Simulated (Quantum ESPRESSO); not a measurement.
# PbSe (Fm-3m): phonons against volume

Wanted: mode Grüneisen parameters of PbSe and a free-energy fit over volumes.

Experimental results on record:
- heat capacity C_P per formula unit 50 J/mol/K near room temperature (given in “The role of ionized impurity scattering on the thermoelectric performances of rock salt AgPbmSnSe2+m”, 2016, arxiv:1604.03822)

Program: Quantum ESPRESSO 7.5. Level of theory: DFT PBE+D3(BJ), scalar-relativistic, plane waves, GBRV ultrasoft pseudopotentials. Results are calculated unless marked as measured.

## (1) The starting structure

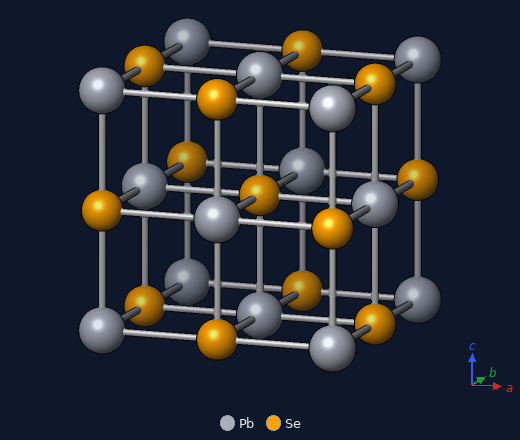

Start, viewed slightly off an axis; lead light grey, selenium orange. This picture shows the conventional cell, with its axes. Some periodic images of atoms are drawn too.

## (2) A first coarse run

Before spending time, one coarse run tells the gap and the pressure of the starting cell.

probe.in

```
&control
   calculation = 'scf'
   prefix = 'x'
   outdir = './tmp'
   pseudo_dir = './pseudo'
   tprnfor = .true.
   tstress = .true.
   verbosity = 'high'
/
&system
   ibrav = 0
   nat = 2
   ntyp = 2
   ecutwfc = 40.0
   ecutrho = 240.0
   occupations = 'smearing'
   smearing = 'gaussian'
   degauss = 0.01
   vdw_corr = 'grimme-d3'
   dftd3_version = 4
   dftd3_threebody = .false.
/
&electrons
   conv_thr = 1.0d-07
   mixing_beta = 0.7
   electron_maxstep = 100
/
ATOMIC_SPECIES
 Pb    207.2000  Pb.upf
 Se     78.9710  Se.upf
CELL_PARAMETERS angstrom
     0.000000000    3.060650000    3.060650000
     3.060650000    0.000000000    3.060650000
     3.060650000    3.060650000    0.000000000
ATOMIC_POSITIONS crystal
 Pb     0.000000000   0.000000000   0.000000000
 Se     0.500000000   0.500000000   0.500000000
K_POINTS automatic
 6 6 6 0 0 0
```

The run is started by

```console
$ OMP_NUM_THREADS=1 mpirun -n 8 pw.x -nk 8 -in probe.in > probe.out
```

Output:

```text
Program PWSCF v.7.5

     This program is part of the open-source Quantum ESPRESSO suite
     for quantum simulation of materials; please cite
         "P. Giannozzi et al., J. Phys.:Condens. Matter 21 395502 (2009);
         "P. Giannozzi et al., J. Phys.:Condens. Matter 29 465901 (2017);
         "P. Giannozzi et al., J. Chem. Phys. 152 154105 (2020);
     in publications or presentations arising from this work. More details at

     Message from routine setup:
     using ibrav=0 with symmetry is DISCOURAGED, use correct ibrav instead

     G-vector sticks info
     --------------------
     sticks:   dense  smooth     PW     G-vecs:    dense   smooth      PW
     Sum        1111     745    223                24309    13323    2229

     Using Slab Decomposition

     bravais-lattice index     =            0
     lattice parameter (alat)  =       8.1795  a.u.
     unit-cell volume          =     386.9614 (a.u.)^3
     number of atoms/cell      =            2
     number of atomic types    =            2
     number of electrons       =        20.00
     number of Kohn-Sham states=           14
     kinetic-energy cutoff     =      40.0000  Ry
     charge density cutoff     =     240.0000  Ry
     scf convergence threshold =      1.0E-07
     mixing beta               =       0.7000
     number of iterations used =            8  plain     mixing
     Exchange-correlation= SLA  PW   PBE  PBE
                           (   1   4   3   4   0   0   0)

     celldm(1)=   8.179515  celldm(2)=   0.000000  celldm(3)=   0.000000
     celldm(4)=   0.000000  celldm(5)=   0.000000  celldm(6)=   0.000000

     crystal axes: (cart. coord. in units of alat)
               a(1) = (   0.000000   0.707107   0.707107 )
               a(2) = (   0.707107   0.000000   0.707107 )
               a(3) = (   0.707107   0.707107   0.000000 )

     reciprocal axes: (cart. coord. in units 2 pi/alat)
               b(1) = ( -0.707107  0.707107  0.707107 )
               b(2) = (  0.707107 -0.707107  0.707107 )
               b(3) = (  0.707107  0.707107 -0.707107 )

     PseudoPot. # 1 for Pb read from file:
     ./pseudo/Pb.upf
     Pseudo is Ultrasoft + core correction, Zval = 14.0
     Using radial grid of  899 points,  6 beta functions with:
                l(1) =   0
                l(2) =   0
                l(3) =   1
                l(4) =   1
                l(5) =   2
                l(6) =   2
     Q(r) pseudized with  6 coefficients,  rinner =    1.000   1.000   1.000
                                                       1.000   1.000

     PseudoPot. # 2 for Se read from file:
     ./pseudo/Se.upf
     Pseudo is Ultrasoft + core correction, Zval =  6.0
     Using radial grid of  877 points,  6 beta functions with:
                l(1) =   0
                l(2) =   0
                l(3) =   1
                l(4) =   1
                l(5) =   2
                l(6) =   2
     Q(r) pseudized with  8 coefficients,  rinner =    1.300   1.300   1.300
                                                       1.300   1.300

     atomic species   valence    mass     pseudopotential
     Pb               14.00   207.20000     Pb( 1.00)
     Se                6.00    78.97100     Se( 1.00)

     48 Sym. Ops., with inversion, found

                                    s                        frac. trans.

      isym =  1     identity

 cryst.   s( 1) = (     1          0          0      )
                  (     0          1          0      )
                  (     0          0          1      )

 cart.    s( 1) = (  1.0000000 -0.0000000  0.0000000 )
                  ( -0.0000000  1.0000000  0.0000000 )
                  ( -0.0000000  0.0000000  1.0000000 )

      isym =  2     180 deg rotation - cart. axis [0,0,1]

 cryst.   s( 2) = (     0          1         -1      )
                  (     1          0         -1      )
                  (     0          0         -1      )

 cart.    s( 2) = ( -1.0000000  0.0000000  0.0000000 )
                  (  0.0000000 -1.0000000  0.0000000 )
                  (  0.0000000 -0.0000000  1.0000000 )

      isym =  3     180 deg rotation - cart. axis [0,1,0]

 cryst.   s( 3) = (     0         -1          1      )
                  (     0         -1          0      )
                  (     1         -1          0      )

 cart.    s( 3) = ( -1.0000000 -0.0000000 -0.0000000 )
                  (  0.0000000  1.0000000 -0.0000000 )
                  (  0.0000000  0.0000000 -1.0000000 )

      isym =  4     180 deg rotation - cart. axis [1,0,0]

 cryst.   s( 4) = (    -1          0          0      )
                  (    -1          0          1      )
                  (    -1          1          0      )

 cart.    s( 4) = (  1.0000000  0.0000000 -0.0000000 )
                  ( -0.0000000 -1.0000000 -0.0000000 )
                  ( -0.0000000 -0.0000000 -1.0000000 )

      isym =  5     180 deg rotation - cart. axis [1,1,0]

 cryst.   s( 5) = (    -1          0          1      )
[...]
cart.    s( 5) = ( -0.0000000  1.0000000 -0.0000000 )
[...]
isym =  6     180 deg rotation - cart. axis [1,-1,0]

 cryst.   s( 6) = (     0         -1          0      )
[...]
cart.    s( 6) = (  0.0000000 -1.0000000 -0.0000000 )
[...]
isym =  7      90 deg rotation - cart. axis [0,0,-1]

 cryst.   s( 7) = (     0          1          0      )
[...]
cart.    s( 7) = (  0.0000000  1.0000000  0.0000000 )
[...]
isym =  8      90 deg rotation - cart. axis [0,0,1]

 cryst.   s( 8) = (     1          0         -1      )
[...]
cart.    s( 8) = ( -0.0000000 -1.0000000  0.0000000 )
[...]
isym =  9     180 deg rotation - cart. axis [1,0,1]

 cryst.   s( 9) = (    -1          1          0      )
[...]
cart.    s( 9) = (  0.0000000  0.0000000  1.0000000 )
[...]
isym = 10     180 deg rotation - cart. axis [-1,0,1]

 cryst.   s(10) = (     0          0         -1      )
[...]
cart.    s(10) = ( -0.0000000  0.0000000 -1.0000000 )
[...]
isym = 11      90 deg rotation - cart. axis [0,1,0]

 cryst.   s(11) = (     0          0          1      )
[...]
cart.    s(11) = ( -0.0000000 -0.0000000  1.0000000 )
[...]
isym = 12      90 deg rotation - cart. axis [0,-1,0]

 cryst.   s(12) = (     1         -1          0      )
[...]
-8.6853  -8.6536  -8.6475  -8.6301  -8.6222  -4.7007   0.4344   5.7993
     5.8315   6.8308  10.1909  11.8509  12.0696  13.7370

     occupation numbers
     1.0000   1.0000   1.0000   1.0000   1.0000   1.0000   1.0000   1.0000
     1.0000   1.0000   0.0000   0.0000   0.0000   0.0000

          k =-0.2357-0.4714 0.4714 (  1653 PWs)   bands (ev):

    -8.6925  -8.6582  -8.6450  -8.6254  -8.6147  -4.2576  -0.3331   5.4174
     6.0811   6.7757  10.0209  10.9444  11.6451  15.1710

     occupation numbers
     1.0000   1.0000   1.0000   1.0000   1.0000   1.0000   1.0000   1.0000
     1.0000   1.0000   0.0000   0.0000   0.0000   0.0000

          k =-0.1179-0.3536 0.3536 (  1644 PWs)   bands (ev):

    -8.6801  -8.6624  -8.6424  -8.6247  -8.6238  -4.3771  -0.2060   5.0996
     6.6128   7.5184   9.3540  10.2438  12.1436  15.8532

     occupation numbers
     1.0000   1.0000   1.0000   1.0000   1.0000   1.0000   1.0000   1.0000
     1.0000   1.0000   0.0000   0.0000   0.0000   0.0000

          k = 0.0000-0.2357 0.2357 (  1646 PWs)   bands (ev):

[...]
occupation numbers
[...]
k = 0.4714 0.0000-0.0000 (  1668 PWs)   bands (ev):

[...]
occupation numbers
[...]
k =-0.1179-0.5893 0.5893 (  1662 PWs)   bands (ev):

[...]
occupation numbers
[...]
k =-0.0000-0.4714 0.4714 (  1668 PWs)   bands (ev):

[...]
occupation numbers
[...]
k =-0.7071 0.0000 0.0000 (  1660 PWs)   bands (ev):

    -8.7722  -8.6684  -8.6257  -8.6057  -8.6057  -3.9709   0.8046   3.2084
[...]
occupation numbers
     1.0000   1.0000   1.0000   1.0000   1.0000   1.0000   1.0000   1.0000
[...]
k =-0.2357-0.4714 0.7071 (  1657 PWs)   bands (ev):

    -8.7097  -8.6507  -8.6482  -8.6220  -8.6179  -4.2900   0.1123   4.7424
[...]
occupation numbers
     1.0000   1.0000   1.0000   1.0000   1.0000   1.0000   1.0000   1.0000
     1.0000   1.0000   0.0000   0.0000   0.0000   0.0000

          k =-0.1179-0.3536 0.5893 (  1652 PWs)   bands (ev):

    -8.7187  -8.6518  -8.6371  -8.6341  -8.6112  -4.0470  -0.0800   4.4148
     4.6289   7.3683   9.8285  12.4805  12.8629  15.7537

     occupation numbers
     1.0000   1.0000   1.0000   1.0000   1.0000   1.0000   1.0000   1.0000
     1.0000   1.0000   0.0000   0.0000   0.0000   0.0000

          k =-0.7071 0.2357 0.0000 (  1646 PWs)   bands (ev):

    -8.7464  -8.6534  -8.6390  -8.6221  -8.6057  -3.9493   0.3072   3.5647
     4.4159   6.5562  11.1455  12.5723  13.6827  14.7457

     occupation numbers
     1.0000   1.0000   1.0000   1.0000   1.0000   1.0000   1.0000   1.0000
     1.0000   1.0000   0.0000   0.0000   0.0000   0.0000

     the Fermi energy is     8.3362 ev

!    total energy              =    -207.89568809 Ry
     estimated scf accuracy    <       0.00000001 Ry
     smearing contrib. (-TS)   =      -0.00006429 Ry
     internal energy E=F+TS    =    -207.89562380 Ry

     The total energy is F=E-TS. E is the sum of the following terms:
     one-electron contribution =     -39.67598206 Ry
     hartree contribution      =      32.71990024 Ry
     xc contribution           =     -93.10460079 Ry
     ewald contribution        =    -107.78080371 Ry
     DFT-D3 Dispersion         =      -0.05413747 Ry

     convergence has been achieved in   7 iterations

     negative rho (up, down):  1.509E-02 0.000E+00

     Forces acting on atoms (cartesian axes, Ry/au):

     atom    1 type  1   force =    -0.00000000   -0.00000000    0.00000000
     atom    2 type  2   force =     0.00000000    0.00000000   -0.00000000
     The non-local contrib.  to forces
     atom    1 type  1   force =    -0.00000000   -0.00000000    0.00000000
     atom    2 type  2   force =    -0.00000000    0.00000000    0.00000000
     The ionic contribution  to forces
     atom    1 type  1   force =    -0.00000000   -0.00000000   -0.00000000
     atom    2 type  2   force =    -0.00000000    0.00000000   -0.00000000
     The local contribution  to forces
     atom    1 type  1   force =     0.00000000    0.00000000    0.00000000
     atom    2 type  2   force =     0.00000000   -0.00000000    0.00000000
     The core correction contribution to forces
     atom    1 type  1   force =     0.00000000   -0.00000000    0.00000000
     atom    2 type  2   force =     0.00000000    0.00000000    0.00000000
     The Hubbard contrib.    to forces
     atom    1 type  1   force =     0.00000000    0.00000000    0.00000000
     atom    2 type  2   force =     0.00000000    0.00000000    0.00000000
     The SCF correction term to forces
     atom    1 type  1   force =    -0.00000000    0.00000000   -0.00000000
     atom    2 type  2   force =    -0.00000000    0.00000000    0.00000000

     DFT-D3 dispersion contribution to forces:
     atom    1 type  1   force =    -0.00000000    0.00000000    0.00000000
     atom    2 type  2   force =     0.00000000   -0.00000000   -0.00000000

     Total force =     0.000000     Total SCF correction =     0.000000

     DFT-D3 dispersion Force =     0.000000

     Computing stress (Cartesian axis) and pressure

     negative rho (up, down):  1.509E-02 0.000E+00
          total   stress  (Ry/bohr**3)                   (kbar)     P=        1.61
   0.00001097   0.00000000   0.00000000            1.61        0.00        0.00
   0.00000000   0.00001097   0.00000000            0.00        1.61        0.00
   0.00000000   0.00000000   0.00001097            0.00        0.00        1.61

     kinetic stress (kbar)   8130.30      0.00     -0.00
                               -0.00   8130.30     -0.00
                               -0.00     -0.00   8130.30

     local   stress (kbar)    -82.36     -0.00     -0.00
                               -0.00    -82.36     -0.00
                               -0.00     -0.00    -82.36

     nonloc. stress (kbar)   5740.29      0.00     -0.00
                                0.00   5740.29      0.00
                               -0.00      0.00   5740.29

     hartree stress (kbar)   4146.21      0.00      0.00
                                0.00   4146.21      0.00
                                0.00      0.00   4146.21

     exc-cor stress (kbar)  23558.61     -0.00      0.00
                               -0.00  23558.61      0.00
                                0.00      0.00  23558.61

     corecor stress (kbar) -27812.57     -0.00      0.00
                               -0.00 -27812.57     -0.00
                                0.00     -0.00 -27812.57

     ewald   stress (kbar) -13657.78      0.00      0.00
                                0.00 -13657.78      0.00
                                0.00      0.00 -13657.78

     hubbard stress (kbar)      0.00      0.00      0.00
                                0.00      0.00      0.00
                                0.00      0.00      0.00

     DFT-D   stress (kbar)    -21.07      0.00     -0.00
[...]
XDM     stress (kbar)      0.00      0.00      0.00
[...]
dft-nl  stress (kbar)      0.00      0.00      0.00
                                0.00      0.00      0.00
                                0.00      0.00      0.00

     TS-vdW  stress (kbar)      0.00      0.00      0.00
                                0.00      0.00      0.00
                                0.00      0.00      0.00

     MDB     stress (kbar)      0.00      0.00      0.00
                                0.00      0.00      0.00
                                0.00      0.00      0.00

     3D-RISM stress (kbar)      0.00      0.00      0.00
                                0.00      0.00      0.00
                                0.00      0.00      0.00

     Writing all to output data dir ./tmp/x.save/ :
     XML data file, charge density, pseudopotentials, collected wavefunctions

   JOB DONE.
```

Elapsed: 2.7 s, on 8 MPI ranks of Arm Neoverse V1, shared host; 21 s of CPU time.

This step gave:

| Property | Result |
| --- | --- |
| volume per atom | 28.67 Å³ |
| pressure | 0.161 GPa |
| gap on the k-mesh | 0.2954 eV |

The start is under 0.16 GPa at this level and looks like an insulator or semiconductor on this mesh.

(Part 1 of 6 ends here.)

[Logs are printed without paths, hosts, clocks, repeated set-up lines and the standing remarks that a program may print on its own settings, such as how far it seeks lower states.]

[Hosts, paths, dates, database ids (printed as entryN), source tags and the programs' standing remarks are cut or masked in the printed files.]

[A step with changed settings may run another functional than the one named; its input shows which.]

[Of the runs on displaced cells, only some may be shown.]
